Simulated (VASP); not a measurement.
# Bands of ZrSe₂ along high-symmetry lines, by element

ZrSe₂, trigonal, space group P3̄m1 (No. 164), a = 3.766 Å and c = 6.150 Å. Calculated in VASP with the TB-mBJ functional and spin–orbit coupling (a plane-wave cutoff of 350 eV and 6 × 6 × 4 k-points). The size of the dots shows how much of each state lies on each element, as shares of the weight projected on atoms.

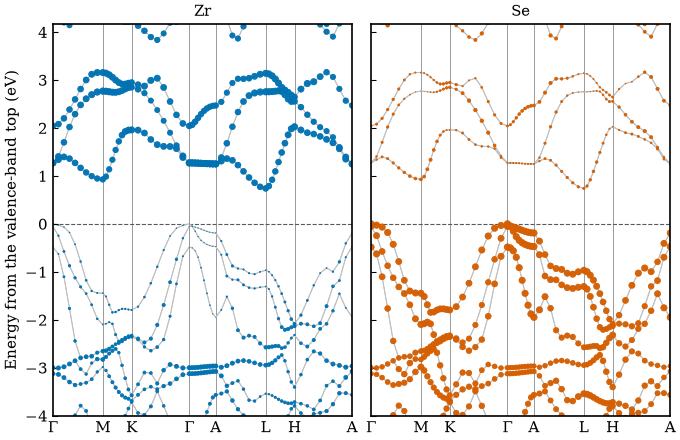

At the valence-band top, at Γ, nearly all of the weight lies on Se. At the conduction-band bottom, at L, 83 % of the weight lies on Zr and 17 % on Se. Along this path the valence-band top lies at Γ and the conduction-band bottom at L. The gap between them is 0.74 eV and indirect; the smallest vertical gap is 1.27 eV, at Γ.

Measured cost: 5.2 min on 4 MPI ranks of AMD EPYC 7R43 (Zen 3), shared host (VASP, SCF and bands, TB-mBJ, spin-orbit, ZrSe2, 3 atoms, k-mesh 6×6×4, cutoff 350 eV).
